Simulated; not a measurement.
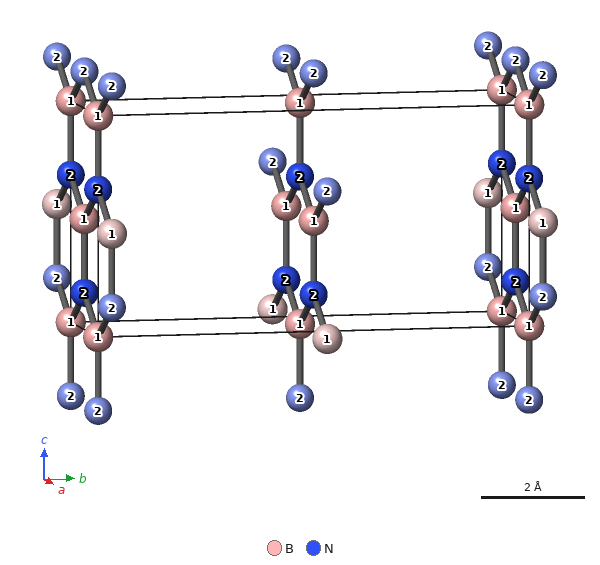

Fig. 1: The input geometry (ball-and-stick view of the cell 4 times as large as that of the calculation, set on its symmetry axes, seen slightly off an axis; neighbours outside the cell are drawn fainter; atoms are numbered from 1 in the order of the input). Near neighbours in the crystal (not all of them lie inside the picture): B has 3 N at 1.45 Å; N has 3 B at 1.45 Å.

# BN: single-point calculation

The run: single-point calculation of BN (2 atoms in the cell). Method and program: DFT, PBE, plane waves, PAW, no spin polarisation.

The structure derives from a Materials Project entry. Some settings of this run were made unusual or wrong on purpose. Figures and captions count atoms from 1; the log counts them from 0 in places.

Input:
```yaml
crystal:
  lattice:
    - [0.0, 4.3064692998, 2.1754626848]
    - [1.2561058755, 0.0, 2.1754626848]
    - [1.2561058755, 4.3064692998, 0.0]
  atoms:
    - { symbol: B, position: [2.2954e-05, 2.2954e-05, 0.999977046] }
    - { symbol: "N", position: [0.666677036, 0.666677036, 0.333322964] }
basis:
  ecutwfc: "50 eV"
kpoints:
  mp_grid: { grid: [12, 12, 12] }
hamiltonian:
  xc: pbe
scf:
  occupations: { method: fixed }
  max_iter: 60
output:
  forces: true
  eigenvalues: true
  stress: true
```

Command:
```bash
dft run input.yaml --threads 1 --pin off --max-ram 3072MiB --backend cpu --events-out ev --progress --plain --runs-dir out
```

The program's output:
```
Warning: basis.ecutwfc = 50 eV is below the records' recommended 420 eV, and the density's cutoff is lower with it unless basis.ecutrho_ratio is high enough to keep the records' density cutoff: compare with a run at a higher cutoff
Engine: dft, x86_64-unknown-linux-gnu
Pseudopotentials: kind: paw
Pseudopotential: B, paw, valence charge 3, recommended cutoff 420 eV (normal), B.paw
Pseudopotential: N, paw, valence charge 5, recommended cutoff 420 eV (normal), N.paw
Functional definition: PBE
  parameter kappa = 0.804
  parameter beta = 0.06672455060314922
  exchange = pbe_x(kappa = kappa, mu = beta*pi^2/3)
  correlation = pbe_c(beta = beta)
Crystal: 2 atoms, lattice volume = 23.536 Å³
Basis set: ecut = 50 eV, 19 PW (Γ), exchange–correlation on 24×16×24 points (8 copies of the dense FFT grid, shifted against one another)
Bands: 8, of which v1, the nominal top of the filled ones, is band 4 counted from 1 (3 counted from 0)
Symmetry: 4 space group operations
Space group: Fmm2 (ITA 42), of the structure as read, at distance tolerance 2.9e-5 Å
k-points: 280 of 1728 (time reversal used)
Non-local potential: B, projectors of the file, l = 0: 2, l = 1: 2, l = 2: 1
Non-local potential: N, projectors of the file, l = 0: 2, l = 1: 2, l = 2: 1
PAW form: soft (Blöchl's): semilocal exchange-correlation on the pseudo side does not see the compensation charge
PAW one-centre angular grid: B, 110 points (default); XC on 64 Gauss nodes
PAW one-centre angular grid: N, 110 points (default); XC on 64 Gauss nodes
Initial density: superposition of atomic densities (neutral atoms: chi_scale 0, normalization atom), corrected by the library's trained network
Initial wavefunctions: pseudopotential atomic-orbital guess
Functional: x = pbe(κ = 0.804, μ = 0.2195149727645171), c = pbe(β = 0.06672455060314922)
SCF iter   1: F=—  HF=-502.182653 eV  |F-HF|=—  |Δ(HF+E_count)|=         —  Δρ=3.79e-1  dr2=3.29e1  ethr=1.77e-3  ⟨swp⟩=1.0  Hψ=5312  notcnv=0
preconditioner: auto → none  [insulator: Δε(μ)=0.022 eV  Ē_g=12.880 eV  n_scr=2 (ndim 8)  ℏωp=18.7 eV  f_vac=0.237  ε∞_Penn≈3.1]
SCF iter   2: F=—  HF=-485.120044 eV  |F-HF|=—  |Δ(HF+E_count)|=    1.71e1  Δρ=1.66e-1  dr2=4.74e0  ethr=1.77e-3  ⟨swp⟩=2.1  Hψ=6157  notcnv=0  defer=332
SCF iter   3: F=—  HF=-482.139394 eV  |F-HF|=—  |Δ(HF+E_count)|=    2.98e0  Δρ=2.33e-2  dr2=7.48e-2  ethr=1.77e-3  ⟨swp⟩=2.1  Hψ=5478  notcnv=0  defer=346
SCF iter   4: F=—  HF=-482.099969 eV  |F-HF|=—  |Δ(HF+E_count)|=   3.94e-2  Δρ=2.86e-3  dr2=1.14e-3  ethr=9.35e-4  ⟨swp⟩=1.4  Hψ=3582  notcnv=0  defer=64
SCF iter   5: F=—  HF=-482.099835 eV  |F-HF|=—  |Δ(HF+E_count)|=   1.34e-4  Δρ=1.70e-4  dr2=8.26e-6  ethr=1.42e-5  ⟨swp⟩=1.9  Hψ=2864  notcnv=0  defer=352
SCF iter   6: F=—  HF=-482.086755 eV  |F-HF|=—  |Δ(HF+E_count)|=   1.31e-2  Δρ=7.61e-5  dr2=3.51e-6  ethr=1.03e-7  ⟨swp⟩=2.2  Hψ=3923  notcnv=0  defer=493
SCF iter   7: F=—  HF=-482.086754 eV  |F-HF|=—  |Δ(HF+E_count)|=   9.81e-7  Δρ=5.05e-5  dr2=1.55e-6  ethr=4.38e-8  ⟨swp⟩=1.0  Hψ=2240  notcnv=0  defer=494
SCF iter   8: F=-482.086754 eV  HF=-482.086754 eV  |F-HF|=5.46e-9  |Δ(HF+E_count)|=   7.51e-7  Δρ=5.32e-6  dr2=1.44e-8  ethr=1.25e-9  ⟨swp⟩=4.4  Hψ=11699  notcnv=0
SCF 1 converged in 8 iterations: F = -482.086754 eV  dr2 = 1.44e-8
  greatest PAW one-centre occupation: 0.860 electrons in one spin orbital (limit 2), on the N atom at site 1 (counted from 0), in its partial waves of l = 0
```

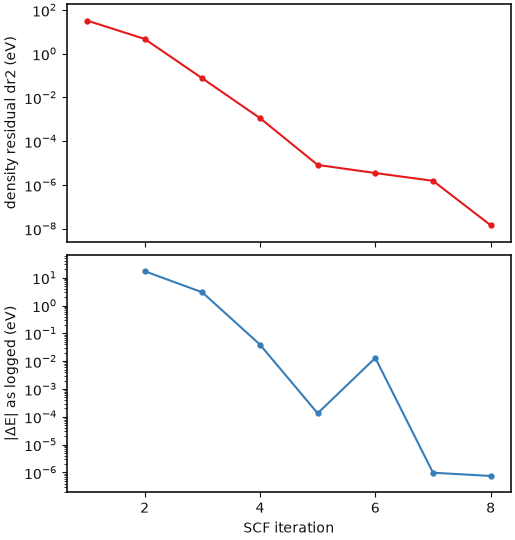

Fig. 2: Convergence of the self-consistent field: density residual dr2 and size of the energy change against the SCF iteration. The residual falls at every step.

```
SCF converged after 8 iterations
Free energy (F): -482.086754 eV
Harris-Foulkes:  -482.086754 eV  (|F-HF|=5.46e-9)
Internal energy: -482.086754 eV  (E = F + TS)
E sigma→0 (E₀):  -482.086754 eV
Fermi energy:    8.686623 eV
--- Per-component energies (eV) ---
  E_band       = -49.550623
  E_kinetic    = 149.658337
  E_local      = -332.307977  (includes V_loc(G=0)·N_el)
  E_nonlocal   = 40.738083
  E_hartree    = 105.481492
  E_xc         = -90.598783
  E_vxc        = -112.543742  (∫ρ·V_xc dr)
  E_paw        = -192.127617  (= ΣΔE_a)
  E_vpaw       = -6.080458  (= ΣTr[D̂ρ^β])
  E_aug_tail   = 0.024327  (compensation charges beyond the density's cutoff)
  E_ewald      = -162.954616
  E_smearing   = -0.000000  (= −TS)
  E_closure    = -0.000000  (closes the sum)
  Σ components = -482.086754   (vs F -482.086754, Δ=0.00e0)
--- Forces (eV/Å), atoms counted from 1 ---
  atom   1  B      0.00000000     0.00000000     0.01293881
  atom   2  N      0.00000000    -0.00000000    -0.01303750
  max |Σ_I F_I| component: 9.87e-5 eV/Å
--- Stress (GPa, compression-positive) ---
      277.586743      -0.000000      -0.000000
       -0.000000     -23.771918       0.000000
       -0.000000       0.000000     280.161505
  P = ⅓ Tr σ = 177.9921 GPa (1779.921 kbar)
--- Band table (eV; the first three rows and the last of 280) ---
  k-point 0: bands = ["-23.8230", "-0.3326", "5.1266", "8.6866", "9.5971", "13.7295", "18.2372", "20.0451"]
  k-point 1: bands = ["-24.9277", "-0.6696", "0.9054", "2.4256", "9.1770", "13.8915", "17.6976", "19.1759"]
  k-point 2: bands = ["-24.6900", "-1.5181", "-0.1302", "1.4556", "9.8962", "13.4790", "19.2092", "21.2121"]
  k-point 279: bands = ["-22.8078", "-6.6954", "-0.6329", "3.7440", "9.6962", "10.4882", "17.1030", "18.0699"]
```

Outcome:

```csv
quantity,value
outcome,converged
space group (tolerance 0.01 Å),Fmm2 (42)
electrons treated,8
free energy,−482.0868 eV
Fermi energy,8.687 eV
gap on the k-point mesh,none (metallic)
pressure,177.99 GPa
largest force (length of the vector),0.013 eV/Å
hardware,"1 thread of AMD EPYC (Zen 5), 64 GiB of memory available, shared host"
wall time,0.59 s
peak memory,0.28 GiB
```

What went wrong:

A setting was made wrong on purpose: a cutoff far too low (`basis.ecutwfc`). The plane-wave basis is far from complete, so energies, forces and above all the stress are wrong. The program still converged, but the numbers can't be taken as results for the intended system. Warnings of the run: filled and empty bands overlap; the cutoff is below the recommended one.
